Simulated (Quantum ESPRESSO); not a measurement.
# Te2Pt (Moncheite): phonons by level of theory, part 4 of 4

Wanted: the same phonon run on Te2Pt (Moncheite) at several levels.

Quantum ESPRESSO 7.5; DFT LDA, scalar-relativistic, plane waves, GBRV ultrasoft pseudopotentials.

So far, frequency from the forces (cm⁻¹): step 11 (a frozen mode, PBE, GBRV ultrasoft) 165; step 12 (mode 4) 100.

The database entry behind the starting cell differs from later determinations by our own check (about 0.4 % short, ideal inner coordinate), so it need not match the best structure at ambient conditions.

### Step 15. Linear response at Γ, PBEsol, GBRV ultrasoft

Level of this step: DFT PBEsol, scalar-relativistic, plane waves, GBRV ultrasoft pseudopotentials (Quantum ESPRESSO).

It starts from a fresh copy of the ground state of step 14.

Input file ph.in:

```
phonons
&INPUTPH
  prefix       = 'x'
  outdir       = './tmp'
  fildyn       = 'g.dyn'
  tr2_ph       = 1.0d-18
  alpha_mix(1) = 0.4
  nmix_ph      = 8
/
0.000000000000 0.000000000000 0.000000000000
```

Launch:

```sh
$ OMP_NUM_THREADS=1 mpirun -n 4 ph.x -nk 4 -in ph.in > ph.out
```

Output:

```text
[banners, grids, parts of the stress and lines that vanish by symmetry left out]
[banner, memory and clock lines left out]
Program PHONON v.7.5

[...]
Exchange-correlation= PBESOL
                           (   1   4  10   8   0   0   0)
[...]
kinetic-energy cut-off    =      40.0000  Ry
     charge density cut-off    =     240.0000  Ry
     convergence threshold     =      1.0E-18
[...]
Exchange-correlation= PBESOL
                           (   1   4  10   8   0   0   0)
[...]
q = (   0.0000000   0.0000000   0.0000000 )
     13 Sym.Ops. (with q -> -q+G )
     G cutoff =  357.1083  (  30833 G-vectors)     FFT grid: ( 40, 40, 48)
     G cutoff =  238.0722  (  16779 G-vectors)  smooth grid: ( 32, 32, 40)
     number of k points=   131  Marzari-Vanderbilt smearing, width (Ry)=  0.0200
[...]
Mode symmetry, D_3d (-3m)  point group:
[...]
Representation #   1 mode #   1
[...]
End of self-consistent calculation
[...]
Convergence has been achieved
     Representation #   6 modes #   8   9
[...]
End of self-consistent calculation
     Convergence has been achieved
[...]
q = (    0.000000000   0.000000000   0.000000000 )
[...]
freq (    1) =      -0.243036 [THz] =      -8.106821 [cm-1]
     freq (    2) =      -0.243036 [THz] =      -8.106821 [cm-1]
     freq (    3) =      -0.241128 [THz] =      -8.043154 [cm-1]
     freq (    4) =       3.200526 [THz] =     106.758052 [cm-1]
     freq (    5) =       3.200526 [THz] =     106.758052 [cm-1]
     freq (    6) =       4.601257 [THz] =     153.481408 [cm-1]
     freq (    7) =       4.894131 [THz] =     163.250623 [cm-1]
     freq (    8) =       5.195139 [THz] =     173.291182 [cm-1]
     freq (    9) =       5.195139 [THz] =     173.291182 [cm-1]
[...]
Mode symmetry, D_3d (-3m)  point group:
     freq (   1-   2) =         -8.1  [cm-1]   --> E_u  L_3'       I
     freq (   3-   3) =         -8.0  [cm-1]   --> A_2u L_2'       I
     freq (   4-   5) =        106.8  [cm-1]   --> E_g  L_3        R
     freq (   6-   6) =        153.5  [cm-1]   --> A_1g L_1        R
     freq (   7-   7) =        163.3  [cm-1]   --> A_2u L_2'       I
     freq (   8-   9) =        173.3  [cm-1]   --> E_u  L_3'       I
```

The job ended after 8.9 min (4 MPI ranks of Arm Neoverse V2, shared host).

Numbers from this step:

* largest acoustic frequency at the zone centre before the sum rule: -8.11 cm⁻¹
* highest optical zone-centre mode (no LO-TO term): 173.3 cm⁻¹
* lowest optical zone-centre mode: 106.8 cm⁻¹

The acoustic modes at Γ come out as far as 8.1 cm⁻¹ from zero, where they should vanish, a small numerical error.

### Step 16. Modes with the sum rule, PBEsol, GBRV ultrasoft

Input file dynmat.in:

```
&INPUT
  fildyn = 'g.dyn'
  asr    = 'crystal'
  fileig = 'dynmat.eig'
/
```

Launch:

```sh
$ dynmat.x -in dynmat.in > dynmat.out
```

Output:

```text
[banners, grids, parts of the stress and lines that vanish by symmetry left out]
[banner, memory and clock lines left out]
Program DYNMAT v.7.5

     Reading Dynamical Matrix from file g.dyn
     ...Force constants read
     ...epsilon and Z* not read (not found on file)
     Acoustic Sum Rule: || Z*(ASR) - Z*(orig)|| =    0.000000E+00
     Acoustic Sum Rule: ||dyn(ASR) - dyn(orig)||=    2.859178E-03
     A direction for q was not specified:TO-LO splitting will be absent

     Polarizability (A^3 units)
     multiply by 1.000000 for Clausius-Mossotti correction
         0.000000    0.000000    0.000000
         0.000000    0.000000    0.000000
         0.000000    0.000000    0.000000

     IR activities are in (D/A)^2/amu units

# mode   [cm-1]    [THz]      IR
    1     -0.00   -0.0000    0.0000
    2      0.00    0.0000    0.0000
[...]
8    173.20    5.1923    0.0000
    9    173.20    5.1923    0.0000

[end of the log left out, with the tail of the file of modes that dynmat.x writes under the same name]
```

It took 0.47 s on 1 thread.

Numbers from this step:

```yaml
highest_optical_zone_centre_mode_no_lo_to_term: 173.2 cm⁻¹
```

Unit eigenvectors of the mass-weighted matrix after the sum rule; no LO-TO term. Modes at Γ, with each element's share of the kinetic energy:

```tsv
mode	frequency (cm⁻¹)	symmetry	Te %	Pt %
1	0.0	acoustic	57	43
2	0.0	acoustic	57	43
3	0.0	acoustic	57	43
4	106.8	Eg	100	0
5	106.8	Eg	100	0
6	153.5	A1g	100	0
7	163.2	A2u	43	57
8	173.2	Eu	43	57
9	173.2	Eu	43	57
```

With PBEsol and GBRV ultrasoft the highest optical mode lies at 173 cm⁻¹, -2.1 % from the first level, in a cell 1.9 % larger.

### Step 17. Check by a frozen phonon, PBEsol, GBRV ultrasoft

The atoms are moved along one mode, by 0.015 Å at most in any Cartesian component, and the restoring forces give its frequency without the response code: a check of the response kernel of this functional.

Input file frozen.in:

```
&CONTROL
  calculation = 'scf'
  prefix      = 'x'
  outdir      = './tmp'
  pseudo_dir  = './pseudo'
  tprnfor     = .true.
/
&SYSTEM
  ibrav       = 4
  celldm(1)   = 7.66433086
  celldm(3)   = 1.26017783
  nat         = 3
  ntyp        = 2
  ecutwfc     = 40.0
  ecutrho     = 240.0
  occupations = 'smearing'
  smearing    = 'mv'
  degauss     = 0.02
/
&ELECTRONS
  conv_thr         = 1.0d-11
  mixing_beta      = 0.7
  electron_maxstep = 100
/
ATOMIC_SPECIES
 Te    127.6000  Te.upf
 Pt    195.0840  Pt.upf
ATOMIC_POSITIONS crystal
 Te     0.331067796   0.663401789   0.265198048
 Te     0.664401129   0.330068455   0.734801952
 Pt     0.002963474   0.004270564   0.000000000
K_POINTS automatic
 12 12 8 0 0 0
```

Launch:

```sh
$ OMP_NUM_THREADS=1 mpirun -n 4 pw.x -nk 4 -in frozen.in > frozen.out
```

Output:

```text
[banners, grids, parts of the stress and lines that vanish by symmetry left out]
[banner, memory and clock lines left out]
Program PWSCF v.7.5

[...]
kinetic-energy cutoff     =      40.0000  Ry
     charge density cutoff     =     240.0000  Ry
     scf convergence threshold =      1.0E-11
[...]
Exchange-correlation= SLA  PW   PSX  PSC
                           (   1   4  10   8   0   0   0)
[...]
number of k points=   580  Marzari-Vanderbilt smearing, width (Ry)=  0.0200
[...]
End of self-consistent calculation
[...]
the Fermi energy is    11.0188 ev
!    total energy              =    -263.50346845 Ry
[...]
convergence has been achieved in  13 iterations
[...]
atom    1 type  1   force =     0.00134291    0.00645090    0.00028565
     atom    2 type  1   force =     0.00148061    0.00615872   -0.00027797
     atom    3 type  2   force =    -0.00282352   -0.01260963   -0.00000768
     Total force =     0.015833     Total SCF correction =     0.000006

     XML data file, charge density, pseudopotentials, collected wavefunctions
```

The job ended after 77 s (4 MPI ranks; 5.1 min of CPU time).

Read from the output:

```yaml
frequency_from_the_forces: 173.6 cm⁻¹
frequency_from_linear_response: 173.2 cm⁻¹
```

The forces give 173.6 cm⁻¹ against 173.2 cm⁻¹ from linear response after the sum rule.

### Step 18. A frozen mode, PBEsol, GBRV ultrasoft

The atoms are moved along one mode, by 0.015 Å at most in any Cartesian component, and the restoring forces give its frequency without the response code: a check of the response kernel of this functional.

frozen.in: that of step 17 with these lines changed.

```diff
@@ -28,5 +28,5 @@
 ATOMIC_POSITIONS crystal
- Te     0.331067796   0.663401789   0.265198048
- Te     0.664401129   0.330068455   0.734801952
- Pt     0.002963474   0.004270564   0.000000000
+ Te     0.338831691   0.670266548   0.265198048
+ Te     0.661168309   0.329733452   0.734801952
+ Pt     0.000000000   0.000000000   0.000000000
 K_POINTS automatic
```

Output:

```text
[banners, grids, parts of the stress and lines that vanish by symmetry left out]
[banner, memory and clock lines left out]
Program PWSCF v.7.5

[...]
kinetic-energy cutoff     =      40.0000  Ry
     charge density cutoff     =     240.0000  Ry
     scf convergence threshold =      1.0E-11
[...]
Exchange-correlation= SLA  PW   PSX  PSC
                           (   1   4  10   8   0   0   0)
[...]
2 Sym. Ops., with inversion, found
[...]
number of k points=   580  Marzari-Vanderbilt smearing, width (Ry)=  0.0200
[...]
End of self-consistent calculation
[...]
the Fermi energy is    11.0186 ev
!    total energy              =    -263.50364585 Ry
[...]
convergence has been achieved in  12 iterations
[...]
atom    1 type  1   force =    -0.00323118   -0.00265465    0.00026670
     atom    2 type  1   force =     0.00323118    0.00265465   -0.00026670
     atom    3 type  2   force =     0.00000000    0.00000000    0.00000000
     Total force =     0.005926     Total SCF correction =     0.000000

     XML data file, charge density, pseudopotentials, collected wavefunctions
```

It took 72 s on 4 MPI ranks; 4.8 min of CPU time.

Read from the output:

| Property | Result |
| --- | --- |
| frequency from the forces | 108.1 cm⁻¹ |
| frequency from linear response | 106.8 cm⁻¹ |

The forces give 108.1 cm⁻¹ against 106.8 cm⁻¹ from linear response after the sum rule.

### Step 19. The ladder

Crystal sum rule. Levels:

```tsv
functional	potentials	ecutwfc (Ry)	k mesh	volume (Å³/atom)	pressure (GPa)	gap (eV)	optical mode 1 (cm⁻¹)	optical mode 2 (cm⁻¹)	optical mode 3 (cm⁻¹)	optical mode 4 (cm⁻¹)	optical mode 5 (cm⁻¹)	optical mode 6 (cm⁻¹)	mean ε∞	CPU time (s)
LDA	GBRV ultrasoft	40	12x12x8	23.82	-0.16	0	109.4	109.4	157.8	166.4	176.8	176.8	–	2130
PBE	GBRV ultrasoft	40	12x12x8	25.82	-0.1	0	101.3	101.3	142.4	158.2	164.7	164.7	–	2371
PBEsol	GBRV ultrasoft	40	12x12x8	24.27	-0.15	0	106.8	106.8	153.5	163.2	173.2	173.2	–	2214
```

### Step 20. Outcome

* space group after relaxation: P-3m1
* volume per atom: 23.8 Å³
* highest optical zone-centre mode (no LO-TO term): 176.8 cm⁻¹
* lowest optical zone-centre mode: 109.4 cm⁻¹
* imaginary optical modes at the zone centre, first level (no q mesh in this session): none
* highest listed optical mode, LDA with GBRV ultrasoft: 176.8 cm⁻¹
* highest listed optical mode, PBE with GBRV ultrasoft: 164.7 cm⁻¹
* highest listed optical mode, PBEsol with GBRV ultrasoft: 173.2 cm⁻¹

**Reading.** Counted from their means, the levels span 8.1 % in volume and 7.1 % in the highest listed mode. Levels with a larger cell give a softer mode. At the LDA level the optical modes of Te2Pt (Moncheite) at the zone centre run from 109 to 177 cm⁻¹. Of the 6 optical modes, 3 are Raman active alone and 3 are infrared active alone; inversion symmetry keeps the two sets apart. These are harmonic frequencies at zero temperature: anharmonic shifts and linewidths and thermal expansion are left out. Spin-orbit coupling is left out, which can matter for the heavy elements here. In a metal the frequencies hang on the k mesh and the smearing, most of all near Kohn anomalies.

Calculation against experiment:

```
              quantity  measured  LDA GBRV ultrasoft, Quantum ESPRESSO  PBE GBRV ultrasoft, Quantum ESPRESSO  PBEsol GBRV ultrasoft, Quantum ESPRESSO
lattice constant a (Å)    4.0257                        4.033 (+0.2 %)                        4.103 (+1.9 %)                           4.056 (+0.7 %)
lattice constant c (Å)    5.2235                        5.074 (-2.9 %)                        5.313 (+1.7 %)                           5.111 (-2.2 %)
 Raman mode, Eg (cm⁻¹)       110                          109 (-0.5 %)                          101 (-7.9 %)                             107 (-2.9 %)
Raman mode, A1g (cm⁻¹)       157                          158 (+0.5 %)                          142 (-9.3 %)                             154 (-2.2 %)
```

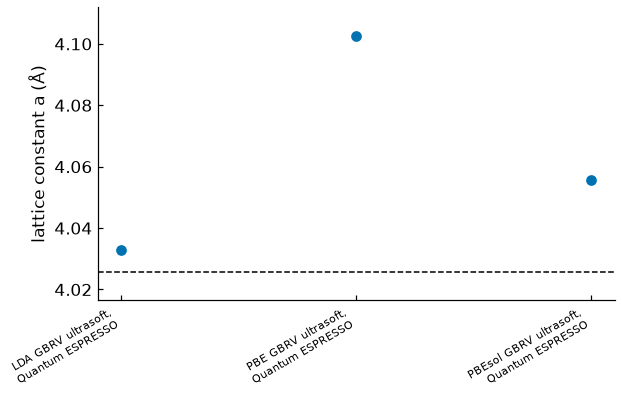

The lattice constant a by level; the dashed line is the measured value.

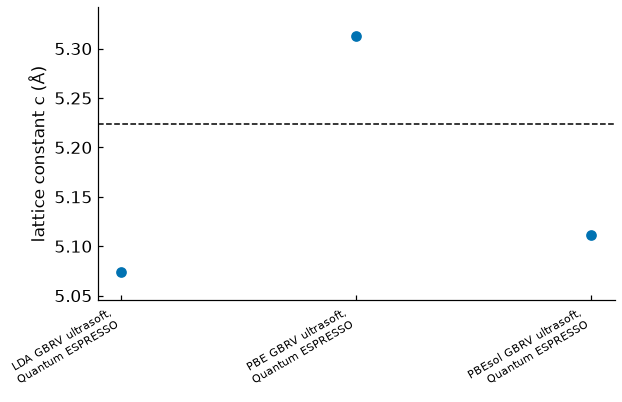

The lattice constant c by level; the dashed line is the measured value.

Measured values from arxiv:1807.08227 (2018) and pmc:5557853 (2017).

**Verdict.** The lattice constant a is off by +0.2 % at LDA GBRV ultrasoft, Quantum ESPRESSO: good agreement. The lattice constant c is off by -2.9 % at LDA GBRV ultrasoft, Quantum ESPRESSO: a clear miss. Of the levels listed, nearest comes PBE GBRV ultrasoft, Quantum ESPRESSO (+1.7 %). The Raman mode is off by -0.5 % at LDA GBRV ultrasoft, Quantum ESPRESSO: good agreement. The Raman mode is off by +0.5 % at LDA GBRV ultrasoft, Quantum ESPRESSO: good agreement. The grades are ours: good and fair within 0.7 and 1.5 % for the lattice constant a, 0.8 and 2 % for the lattice constant c and 3 and 7 % for the Raman mode. Zero-point motion and thermal expansion are not in the computed lattice constants and Raman mode.

[Host names and launcher messages were left out of these logs when they were recorded.]

[Logs are printed without paths, hosts, clocks, repeated set-up lines and the standing remarks that a program may print on its own settings, such as how far it seeks lower states.]

[Hosts, paths, dates, database ids (printed as entryN), source tags and the programs' standing remarks are cut or masked in the printed files.]
